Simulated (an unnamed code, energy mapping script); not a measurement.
# EuGa2: exchange couplings from total energies

How strongly do the moments of EuGa2 couple under PBE+U (7.2 eV)? The plan is to run several orders and fit a Heisenberg model.

Method: PBE with U = 7.2 eV on Eu f, ortho-atomic projectors, SCF threshold 1e-05 eV; plane waves, U on orthogonalised atomic orbitals unless named otherwise, collinear spin, no spin–orbit coupling, in the unnamed code.

**1. The starting structure**

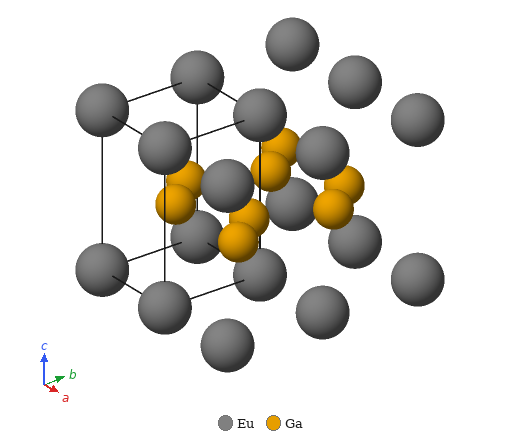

The cell as given, slightly off an axis (europium grey, gallium orange). 2×2×1 cells are drawn. Some periodic images of atoms are drawn too.

A Hubbard U penalises fractional filling of the shell. It raises the cost of virtual hops to the neighbours, so couplings that rest on such hops usually weaken. Settings are also changed on purpose: SCF threshold 1e-05 eV.

**2. Seed run in the crystal's own cell**

A corrected shell can settle in several orbital fillings. One parallel run, with an occupation width a fifth wider than the orders use, therefore is to supply the occupation matrices. All orders start from them.

The input, input.yaml:

```yaml
crystal:
  lattice:
    - [4.345, 0.0, 0.0]
    - [-2.1725, 3.762880379, 0.0]
    - [0.0, 0.0, 4.52]
  atoms:
    - { symbol: Eu, position: [0.0, 0.0, 0.0], spin: 7.0 }
    - { symbol: Ga, position: [0.333333333, 0.666666667, 0.5] }
    - { symbol: Ga, position: [0.666666667, 0.333333333, 0.5] }
magnetization:
  spin_polarized: true
kpoints:
  mp_grid: { grid: [10, 10, 9] }
hamiltonian:
  xc: pbe
  hubbard:
    sites: [{ species: Eu, l: f, u_eff: 7.2 }]
    projectors: ortho-atomic
scf:
  occupations: { method: fermi_dirac, width: 0.12 }
  convergence: { dr2_threshold: 1.0e-05 }
output:
  eigenvalues: true
```

Run with:

```console
$ dft run input.yaml --threads 4 --pin off --max-ram 8192MiB --backend cpu --events-out ev --progress --plain --runs-dir out
```

Numbers of over 12 decimals in the logs are rounded to 6 here.

Output:

```text
Engine: dft, aarch64-unknown-linux-gnu
Pseudopotentials: kind: paw
Pseudopotential: Eu, paw, valence charge 17, recommended cutoff 420 eV (normal), Eu.paw
Pseudopotential: Ga, paw, valence charge 13, recommended cutoff 420 eV (normal), Ga.paw
Functional definition: PBE
  parameter kappa = 0.804
  parameter beta = 0.066725
  exchange = pbe_x(kappa = kappa, mu = beta*pi^2/3)
  correlation = pbe_c(beta = beta)
Crystal: 3 atoms, lattice volume = 73.901 Å³
Basis set: ecut = 420 eV, 1461 PW (Γ)
Bands: 33, of which v1, the nominal top of the filled ones, is band 22 counted from 1 (21 counted from 0)
Symmetry: 24 space group operations
Space group: P6/mmm (ITA 191), of the structure as read, at distance tolerance 4.2e-5 Å
Magnetic group: BNS 191.233 (UNI 1463), of the structure as read, at distance tolerance 4.2e-5 Å
k-points: 70 of 900
Non-local potential: Eu, projectors of the file, l = 0: 3, l = 1: 2, l = 2: 2, l = 3: 3
Non-local potential: Ga, projectors of the file, l = 0: 2, l = 1: 2, l = 2: 3, l = 3: 1
PAW form: soft (Blöchl's): semilocal exchange-correlation on the pseudo side does not see the compensation charge
PAW one-centre angular grid: Eu, 590 points (default); XC on 64 Gauss nodes
PAW one-centre angular grid: Ga, 590 points (default); XC on 64 Gauss nodes
Initial density: superposition of atomic densities (chi_scale 0.1, normalization cell)
Initial wavefunctions: pseudopotential atomic-orbital guess
Functional: x = pbe(κ = 0.804, μ = 0.219515), c = pbe(β = 0.066725)
SCF iter   1: F=—  HF=-16332.194455 eV  |F-HF|=—  |Δ(HF+E_count)|=         —  Δρ=5.03e-2 (↑5.03e-2 ↓2.81e-2)  dr2=1.94e0  dr2_m=5.59e-1  M=7.077 μB ∫|m|=7.118 μB  β_m=0.30  ethr=3.10e-3  ⟨swp⟩=5.7  Hψ=20027  notcnv=0  defer=103
preconditioner: auto → Kerker (q_TF=auto, 2.493 Å⁻¹)  [metal: Δε(μ)=0.011 eV  Ē_g=15.930 eV  σ=0.120 eV  W_gap=0.02  n_scr=20 (ndim 8)  ℏωp=27.7 eV  f_vac=0.000  D(μ)=1.71/eV (n_scr^D=8)]
spin=Collinear: Kerker preconditioning applied to the charge; magnetization (m = ρ↑ − ρ↓) channel mixes plain (no charge-response kernel on spin).
SCF iter   2: F=—  HF=-16332.521948 eV  |F-HF|=—  |Δ(HF+E_count)|=   3.27e-1  Δρ=3.17e-2 (↑3.17e-2 ↓1.96e-2)  dr2=8.27e-1  dr2_m=2.38e-1  M=7.127 μB ∫|m|=7.169 μB  β_m=0.48  ethr=3.10e-3  ⟨swp⟩=3.0  Hψ=8288  notcnv=0
SCF iter   3: F=—  HF=-16333.605043 eV  |F-HF|=—  |Δ(HF+E_count)|=    1.08e0  Δρ=1.37e-2 (↑1.37e-2 ↓7.12e-3)  dr2=2.29e-1  dr2_m=2.91e-2  M=7.226 μB ∫|m|=7.269 μB  β_m=0.67  ethr=1.92e-3  ⟨swp⟩=3.1  Hψ=12668  notcnv=0
SCF iter   4: F=—  HF=-16333.767302 eV  |F-HF|=—  |Δ(HF+E_count)|=   1.62e-1  Δρ=3.74e-3 (↑3.74e-3 ↓2.57e-3)  dr2=1.56e-2  dr2_m=3.28e-3  M=7.266 μB ∫|m|=7.311 μB  β_m=0.71  ethr=5.32e-4  ⟨swp⟩=3.2  Hψ=11725  notcnv=0
[...]
SCF iter   2: F=—  HF=-16333.799788 eV  |F-HF|=—  |Δ(HF+E_count)|=   3.68e-5  Δρ=3.30e-4 (↑3.30e-4 ↓6.70e-5)  dr2=9.17e-5  dr2_m=1.38e-5  M=7.260 μB ∫|m|=7.307 μB  β_m=0.30  ethr=1.03e-7  ⟨swp⟩=2.2  Hψ=7692  notcnv=0
SCF iter   3: F=—  HF=-16333.799751 eV  |F-HF|=—  |Δ(HF+E_count)|=   3.65e-5  Δρ=1.06e-4 (↑1.06e-4 ↓4.11e-5)  dr2=1.83e-5  dr2_m=8.98e-7  M=7.260 μB ∫|m|=7.308 μB  β_m=0.35  ethr=1.03e-7  ⟨swp⟩=2.0  Hψ=6598  notcnv=0
iter 4 met the thresholds in force, and the SCF goes on: an eigenvalue changes by 4.43 meV, over its tolerance of 0.50 meV (output.eigenvalues, Limitations)
SCF iter   4: F=-16333.799743 eV  HF=-16333.799746 eV  |F-HF|=3.78e-6  |Δ(HF+E_count)|=   4.64e-6  Δρ=2.72e-5 (↑2.72e-5 ↓2.57e-5)  dr2=5.20e-6  dr2_m=1.88e-8  M=7.261 μB ∫|m|=7.308 μB  β_m=0.68  ethr=2.33e-8  ⟨swp⟩=3.2  Hψ=16101  notcnv=0
SCF iter   5: F=-16333.799744 eV  HF=-16333.799745 eV  |F-HF|=3.38e-7  |Δ(HF+E_count)|=   1.79e-6  Δρ=1.23e-5 (↑1.23e-5 ↓6.90e-6)  dr2=5.51e-7  dr2_m=1.24e-8  M=7.261 μB ∫|m|=7.309 μB  ethr=1.21e-8  ⟨swp⟩=2.0  Hψ=14024  notcnv=0
SCF 1 converged in 5 iterations: F = -16333.799744 eV  dr2 = 5.51e-7
[...]
SCF converged after 13 iterations (8 of them in the search for the orbital order of the open f shells)
an eigenvalue changed by more than its tolerance at an iteration that met the thresholds in force, so the SCF went on 1 time: the last check found none over its tolerance
Magnetization: 7.2610 μB (25.1305 up, 17.8695 down)
Absolute magnetization: 7.3067 μB (∫|ρ↑−ρ↓|, with the PAW one-centre terms)
Spin contamination: 0.0386 ħ² per cell (⟨S²⟩ above its minimum at these occupations)
Per-site moments (μB) at R_I (Å): [(6.987103, 1.392797), (0.000926423, 1.034792), (0.000926423, 1.034792)]
Free energy (F): -16333.799744 eV
Harris-Foulkes:  -16333.799745 eV  (|F-HF|=3.38e-7)
Internal energy: -16333.716679 eV  (E = F + TS)
E sigma→0 (E₀):  -16333.758212 eV
Entropy (-TS):   -0.083065 eV (-27.688 meV/atom)
Fermi energy:    9.662823 eV
--- Per-component energies (eV) ---
  E_band       = -98.980597
  E_kinetic    = 581.159435
  E_local      = -5828.337917  (includes V_loc(G=0)·N_el)
  E_nonlocal   = 1326.057234
  E_hartree    = 2603.254485
  E_xc         = -315.375189
  E_vxc        = -318.715890  (∫ρ·V_xc dr)
  E_hubbard    = 0.175474  (on-site DFT+U / exact-exchange correction)
  E_vhub       = -24.708700  (the Hubbard potential's part of the band-sum identity)
  E_paw        = -10364.472326  (= ΣΔE_a)
  E_vpaw       = -1040.956287  (= ΣTr[D̂ρ^β])
  E_aug_tail   = -0.000249  (compensation charges beyond the density's cutoff)
  E_ewald      = -4336.177626
  E_smearing   = -0.083065  (= −TS)
  E_closure    = -0.000000  (closes the sum)
  Σ components = -16333.799744   (vs F -16333.799744, Δ=0.00e0)
--- Band table (eV; the first three rows and the last of 140) ---
  k-point 0 ↑: bands = [... 18 lower, 7.4580, 7.4919, 7.4919, 7.5382, 9.4600, 9.4600, 9.6239, 9.9316, ... 7 higher]
  k-point 1 ↑: bands = [... 18 lower, 7.4649, 7.4763, 7.4763, 7.5382, 8.6473, 9.5587, 9.5587, 10.7450, ... 7 higher]
  k-point 2 ↑: bands = [... 18 lower, 7.4401, 7.4831, 7.4831, 7.5383, 7.7482, 9.8379, 9.8379, 10.8586, ... 7 higher]
  k-point 69 ↓: bands = [... 18 lower, 9.5709, 13.6050, 14.1794, 15.0798, 15.4913, 16.1664, 16.5621, 17.1282, ... 7 higher]
Occupation matrices written to <dir>
```

Wall time 14 s (4 threads of Arm Neoverse V2, shared host); peak memory 0.63 GiB.

The run finished with changed settings (dr2 = 1e-05); it serves as a test.

**3. Parallel start in cell A (6 atoms)**

The parallel order is the zero of energy for this cell and mesh.

The input, input.yaml:

```yaml
crystal:
  lattice:
    - [-4.345, 0.0, 0.0]
    - [0.0, 0.0, -4.52]
    - [0.0, -7.525760758, 0.0]
  atoms:
    - { symbol: Eu, position: [0.5, 0.0, 0.5], spin: 7.0 }
    - { symbol: Eu, position: [0.0, 0.0, 0.0], spin: 7.0 }
    - { symbol: Ga, position: [0.500000001, 0.5, 0.166666666] }
    - { symbol: Ga, position: [0.0, 0.5, 0.666666666] }
    - { symbol: Ga, position: [0.0, 0.5, 0.333333334] }
    - { symbol: Ga, position: [0.499999999, 0.5, 0.833333334] }
magnetization:
  spin_polarized: true
kpoints:
  mp_grid: { grid: [9, 9, 5] }
hamiltonian:
  xc: pbe
  hubbard:
    sites:
      - { species: Eu, l: f, u_eff: 7.2 }
      - { site: 0, l: f, u_eff: 7.2, starting_ns: [{ spin: up, occupation_matrix: eu1_major }, { spin: down, occupation_matrix: eu1_minor }] }
      - { site: 1, l: f, u_eff: 7.2, starting_ns: [{ spin: up, occupation_matrix: eu1_major }, { spin: down, occupation_matrix: eu1_minor }] }
    projectors: ortho-atomic
    occupation_matrices:
      eu1_major:
        matrix:
          - [0.995, 0.0, 0.0, 0.0, 0.0, 0.0, 0.0]
          - [0.0, 0.994, 0.0, 0.0, 0.0, 0.0, 0.0]
          - [0.0, 0.0, 0.994, 0.0, 0.0, 0.0, 0.0]
          - [0.0, 0.0, 0.0, 0.992, 0.0, 0.0, 0.0]
          - [0.0, 0.0, 0.0, 0.0, 0.992, 0.0, 0.0]
          - [0.0, 0.0, 0.0, 0.0, 0.0, 0.996, 0.0]
          - [0.0, 0.0, 0.0, 0.0, 0.0, 0.0, 0.993]
      eu1_minor:
        matrix:
          - [0.001, 0.0, 0.0, 0.0, 0.0, 0.0, 0.0]
          - [0.0, 0.001, 0.0, 0.0, 0.0, 0.0, 0.0]
          - [0.0, 0.0, 0.001, 0.0, 0.0, 0.0, 0.0]
          - [0.0, 0.0, 0.0, 0.001, 0.0, 0.0, 0.0]
          - [0.0, 0.0, 0.0, 0.0, 0.001, 0.0, 0.0]
          - [0.0, 0.0, 0.0, 0.0, 0.0, 0.001, 0.0]
          - [0.0, 0.0, 0.0, 0.0, 0.0, 0.0, 0.001]
scf:
  occupations: { method: fermi_dirac, width: 0.1 }
  convergence: { dr2_threshold: 1.0e-05 }
output:
  eigenvalues: true
```

Output:

```text
[...]
Crystal: 6 atoms, lattice volume = 147.801 Å³
Basis set: ecut = 420 eV, 2917 PW (Γ)
Bands: 60, of which v1, the nominal top of the filled ones, is band 43 counted from 1 (42 counted from 0)
Symmetry: 16 space group operations
[...]
k-points: 75 of 405
[...]
Starting moments: Σ|m| = 14 μB on 2 of 6 sites
[...]
SCF iter   1: F=—  HF=-32664.138713 eV  |F-HF|=—  |Δ(HF+E_count)|=         —  Δρ=2.40e-1 (↑2.40e-1 ↓1.80e-1)  dr2=5.69e0  dr2_m=5.96e1  M=15.432 μB ∫|m|=15.527 μB  β_m=1.00  ethr=3.10e-3  ⟨swp⟩=6.3  Hψ=35145  notcnv=0  defer=6
[...]
SCF iter   9: F=—  HF=-32667.451234 eV  |F-HF|=—  |Δ(HF+E_count)|=   1.21e-1  Δρ=1.57e-3 (↑1.57e-3 ↓2.10e-4)  dr2=1.97e-3  dr2_m=1.04e-3  M=14.521 μB ∫|m|=14.617 μB  β_m=0.30  ethr=1.76e-6  ⟨swp⟩=2.6  Hψ=16401  notcnv=0  defer=706
[...]
spin-set hold released at iteration 9 (site moments contracting): the magnetisation degrees of freedom join the quasi-Newton model from the next iteration; the mixer history was flushed
SCF iter  10: F=—  HF=-32667.511754 eV  |F-HF|=—  |Δ(HF+E_count)|=   6.05e-2  Δρ=5.38e-4 (↑5.38e-4 ↓3.92e-4)  dr2=2.82e-5  dr2_m=2.82e-4  M=14.525 μB ∫|m|=14.620 μB  β_m=0.65  ethr=1.76e-6  ⟨swp⟩=2.0  Hψ=15232  notcnv=0  defer=706
[...]
SCF iter  15: F=-32667.574737 eV  HF=-32667.574739 eV  |F-HF|=1.92e-6  |Δ(HF+E_count)|=   4.94e-7  Δρ=1.40e-5 (↑1.40e-5 ↓1.34e-5)  dr2=6.74e-7  dr2_m=4.83e-9  M=14.524 μB ∫|m|=14.618 μB  ethr=2.59e-10  ⟨swp⟩=3.9  Hψ=33051  notcnv=0
SCF 1 converged in 15 iterations: F = -32667.574737 eV  dr2 = 6.74e-7
[...]
SCF converged after 15 iterations
[...]
Magnetization: 14.5237 μB (50.2619 up, 35.7381 down)
Absolute magnetization: 14.6145 μB (∫|ρ↑−ρ↓|, with the PAW one-centre terms)
[...]
Per-site moments (μB) at R_I (Å): [(6.987012, 1.392797), (6.987012, 1.392797), (0.00120604, 1.034792), (0.00120604, 1.034792), (0.00120604, 1.034792), (0.00120604, 1.034792)]
Free energy (F): -32667.574737 eV
[...]
Internal energy: -32667.456976 eV  (E = F + TS)
E sigma→0 (E₀):  -32667.515856 eV
Entropy (-TS):   -0.117762 eV (-19.627 meV/atom)
Fermi energy:    9.660887 eV
[...]
--- Specified on-site occupations, and those of the state reported ---
  electrons in the specified blocks: 13.9260 specified, 13.9222 found
  site 0 (l=f) ↓: largest change of an orbital's occupation 0.0007; electrons 0.0070 specified, 0.0050 found; spectral distance 0.0010
[...]
site 1 (l=f) ↑: largest change of an orbital's occupation 0.0005; electrons 6.9560 specified, 6.9561 found; spectral distance 0.0009
[...]
--- Band table (eV; the first three rows and the last of 150) ---
  k-point 0 ↑: bands = [... 39 lower, 7.4915, 7.4915, 7.5309, 7.5337, 7.5364, 7.5378, 9.0925, 9.2647, ... 13 higher]
  k-point 1 ↑: bands = [... 39 lower, 7.4876, 7.4955, 7.5160, 7.5237, 7.5296, 7.5363, 8.5340, 9.1295, ... 13 higher]
  k-point 2 ↑: bands = [... 39 lower, 7.4798, 7.4864, 7.4936, 7.5061, 7.5191, 7.5520, 7.6768, 9.2274, ... 13 higher]
  k-point 74 ↓: bands = [... 39 lower, 12.1372, 14.8064, 14.9812, 15.3149, 15.6301, 15.9109, 16.0422, 16.1052, ... 13 higher]
Occupation matrices written to <dir>
```

Wall time 53 s (4 threads); peak memory 1.3 GiB; 3.3 min of CPU time.

The run ends ferromagnetic.

**4. Compensated +− start in cell A (6 atoms)**

This order reverses 4 of the 6 neighbours at 4.34 Å and 0 of the 2 neighbours at 4.52 Å, counted for an average magnetic atom.

input.yaml: that of step 3 with these lines changed.

```diff
@@ -7,3 +7,3 @@
     - { symbol: Eu, position: [0.5, 0.0, 0.5], spin: 7.0 }
-    - { symbol: Eu, position: [0.0, 0.0, 0.0], spin: 7.0 }
+    - { symbol: Eu, position: [0.0, 0.0, 0.0], spin: -7.0 }
     - { symbol: Ga, position: [0.500000001, 0.5, 0.166666666] }
@@ -22,3 +22,3 @@
       - { site: 0, l: f, u_eff: 7.2, starting_ns: [{ spin: up, occupation_matrix: eu1_major }, { spin: down, occupation_matrix: eu1_minor }] }
-      - { site: 1, l: f, u_eff: 7.2, starting_ns: [{ spin: up, occupation_matrix: eu1_major }, { spin: down, occupation_matrix: eu1_minor }] }
+      - { site: 1, l: f, u_eff: 7.2, starting_ns: [{ spin: up, occupation_matrix: eu1_minor }, { spin: down, occupation_matrix: eu1_major }] }
     projectors: ortho-atomic
```

Output:

```text
[...]
Crystal: 6 atoms, lattice volume = 147.801 Å³
Basis set: ecut = 420 eV, 2917 PW (Γ)
Bands: 60, of which v1, the nominal top of the filled ones, is band 43 counted from 1 (42 counted from 0)
Symmetry: 8 space group operations
[...]
k-points: 75 of 405
[...]
Starting moments: Σ|m| = 14 μB on 2 of 6 sites
Starting magnetic order: antiferromagnet; a translation exchanges its spin sublattices: spin-degenerate at every k-point
[...]
SCF iter   1: F=—  HF=-32664.121947 eV  |F-HF|=—  |Δ(HF+E_count)|=         —  Δρ=2.13e-1 (↑2.13e-1 ↓2.13e-1)  dr2=5.64e0  dr2_m=5.97e1  M=0.000 μB ∫|m|=15.062 μB  β_m=1.00  ethr=3.10e-3  ⟨swp⟩=5.9  Hψ=18654  notcnv=0  defer=46
[...]
SCF iter  15: F=-32667.567058 eV  HF=-32667.567060 eV  |F-HF|=1.69e-6  |Δ(HF+E_count)|=   4.40e-7  Δρ=1.31e-5 (↑1.31e-5 ↓1.31e-5)  dr2=5.90e-7  dr2_m=6.07e-9  M=0.000 μB ∫|m|=14.409 μB  ethr=2.55e-10  ⟨swp⟩=3.9  Hψ=17166  notcnv=0
SCF 1 converged in 15 iterations: F = -32667.567058 eV  dr2 = 5.90e-7
[...]
SCF converged after 15 iterations
[...]
Magnetization: 0.0000 μB (43.0000 up, 43.0000 down)
Absolute magnetization: 14.4116 μB (∫|ρ↑−ρ↓|, with the PAW one-centre terms)
[...]
Per-site moments (μB) at R_I (Å): [(6.972264, 1.392797), (-6.972264, 1.392797), (-0.00463899, 1.034792), (0.00463899, 1.034792), (0.00463899, 1.034792), (-0.00463899, 1.034792)]
Free energy (F): -32667.567058 eV
[...]
Internal energy: -32667.450960 eV  (E = F + TS)
E sigma→0 (E₀):  -32667.509009 eV
Entropy (-TS):   -0.116098 eV (-19.350 meV/atom)
Fermi energy:    9.646555 eV
[...]
--- Specified on-site occupations, and those of the state reported ---
  electrons in the specified blocks: 13.9260 specified, 13.9225 found
[...]
--- Band table (eV; the first three rows and the last of 150) ---
  k-point 0 ↑: bands = [... 39 lower, 9.4317, 9.5230, 9.5625, 9.6512, 9.7483, 10.2416, 10.6422, 12.8301, ... 13 higher]
  k-point 1 ↑: bands = [... 39 lower, 9.0605, 9.4219, 9.5138, 9.6219, 9.8383, 10.3505, 11.6478, 12.9420, ... 13 higher]
  k-point 2 ↑: bands = [... 39 lower, 9.1765, 9.3918, 9.4098, 9.5727, 10.1332, 10.5577, 11.8329, 12.3262, ... 13 higher]
  k-point 74 ↓: bands = [... 39 lower, 8.1323, 8.3143, 8.4429, 8.8336, 9.0997, 9.4294, 11.7786, 12.0968, ... 13 higher]
Occupation matrices written to <dir>
```

Run time: 26 s. Hardware: 4 threads; peak memory 1.3 GiB; 1.7 min of CPU time.

The run ends antiferromagnetic, 3.42 meV a magnetic atom above the parallel order of its cell (energies taken at zero occupation width, not the printed F).

**5. Run 3 (parallel; cell B, 6 atoms)**

A new cell needs its own zero of energy.

This run holds the same structure in another cell (b 4.520 → 4.345 Å, c 7.526 → 9.040 Å, γ 90.0 → 120.0°).

The input, input.yaml:

```yaml
crystal:
  lattice:
    - [4.345, 0.0, 0.0]
    - [-2.1725, 3.762880379, 0.0]
    - [0.0, 0.0, 9.04]
  atoms:
    - { symbol: Eu, position: [0.0, 0.0, 0.0], spin: 7.0 }
    - { symbol: Eu, position: [0.0, 0.0, 0.5], spin: 7.0 }
    - { symbol: Ga, position: [0.333333333, 0.666666667, 0.25] }
    - { symbol: Ga, position: [0.333333333, 0.666666667, 0.75] }
    - { symbol: Ga, position: [0.666666667, 0.333333333, 0.25] }
    - { symbol: Ga, position: [0.666666667, 0.333333333, 0.75] }
magnetization:
  spin_polarized: true
kpoints:
  mp_grid: { grid: [10, 10, 5] }
hamiltonian:
  xc: pbe
  hubbard:
    sites:
      - { species: Eu, l: f, u_eff: 7.2 }
      - { site: 0, l: f, u_eff: 7.2, starting_ns: [{ spin: up, occupation_matrix: eu1_major }, { spin: down, occupation_matrix: eu1_minor }] }
      - { site: 1, l: f, u_eff: 7.2, starting_ns: [{ spin: up, occupation_matrix: eu1_major }, { spin: down, occupation_matrix: eu1_minor }] }
    projectors: ortho-atomic
    occupation_matrices:
      eu1_major:
        matrix:
          - [0.995, 0.0, 0.0, 0.0, 0.0, 0.0, 0.0]
          - [0.0, 0.994, 0.0, 0.0, 0.0, 0.0, 0.0]
          - [0.0, 0.0, 0.994, 0.0, 0.0, 0.0, 0.0]
          - [0.0, 0.0, 0.0, 0.992, 0.0, 0.0, 0.0]
          - [0.0, 0.0, 0.0, 0.0, 0.992, 0.0, 0.0]
          - [0.0, 0.0, 0.0, 0.0, 0.0, 0.996, 0.0]
          - [0.0, 0.0, 0.0, 0.0, 0.0, 0.0, 0.993]
      eu1_minor:
        matrix:
          - [0.001, 0.0, 0.0, 0.0, 0.0, 0.0, 0.0]
          - [0.0, 0.001, 0.0, 0.0, 0.0, 0.0, 0.0]
          - [0.0, 0.0, 0.001, 0.0, 0.0, 0.0, 0.0]
          - [0.0, 0.0, 0.0, 0.001, 0.0, 0.0, 0.0]
          - [0.0, 0.0, 0.0, 0.0, 0.001, 0.0, 0.0]
          - [0.0, 0.0, 0.0, 0.0, 0.0, 0.001, 0.0]
          - [0.0, 0.0, 0.0, 0.0, 0.0, 0.0, 0.001]
scf:
  occupations: { method: fermi_dirac, width: 0.1 }
  convergence: { dr2_threshold: 1.0e-05 }
output:
  eigenvalues: true
```

Output:

```text
[...]
Crystal: 6 atoms, lattice volume = 147.801 Å³
Basis set: ecut = 420 eV, 2905 PW (Γ)
Bands: 60, of which v1, the nominal top of the filled ones, is band 43 counted from 1 (42 counted from 0)
Symmetry: 48 space group operations
[...]
k-points: 42 of 500
[...]
Starting moments: Σ|m| = 14 μB on 2 of 6 sites
[...]
k-point 0 ↑: bands = [... 39 lower, 7.4903, 7.4903, 7.5197, 7.5197, 7.5364, 7.5367, 9.4596, 9.4596, ... 13 higher]
  k-point 1 ↑: bands = [... 39 lower, 7.4775, 7.4775, 7.5133, 7.5133, 7.5364, 7.5367, 8.7534, 9.5397, ... 13 higher]
  k-point 2 ↑: bands = [... 39 lower, 7.4779, 7.4971, 7.4971, 7.5191, 7.5364, 7.5366, 7.8806, 9.7690, ... 13 higher]
  k-point 41 ↓: bands = [... 39 lower, 14.1482, 14.1888, 14.4945, 14.5750, 14.7733, 15.0518, 15.1804, 15.2231, ... 13 higher]
Occupation matrices written to <dir>
[key lines of the parts left out:]
SCF converged after 15 iterations
Magnetization: 14.5382 μB (50.2691 up, 35.7309 down)
Free energy (F): -32667.574498 eV
Fermi energy:    9.654336 eV
```

It took 31 s on 4 threads; peak memory 0.97 GiB; 1.9 min of CPU time.

The run ends ferromagnetic. For each magnetic atom its energy differs from the parallel run of the first cell by -0.51 meV, an error that one common reference would have brought in.

(Part 1 of 3 ends here.)

[Logs and program files are shortened in this print: banners, set-up blocks, solver, clock and traceback lines can be left out without a mark of their own.]

[Logs are printed without paths, hosts, clocks, repeated set-up lines and the standing remarks that a program may print on its own settings, such as how far it seeks lower states.]

[Hosts, paths, dates, database ids (printed as entryN), source tags and the programs' standing remarks are cut or masked in the printed files.]

[Where a cell is said to come from a database of computed structures, the database is the Materials Project.]
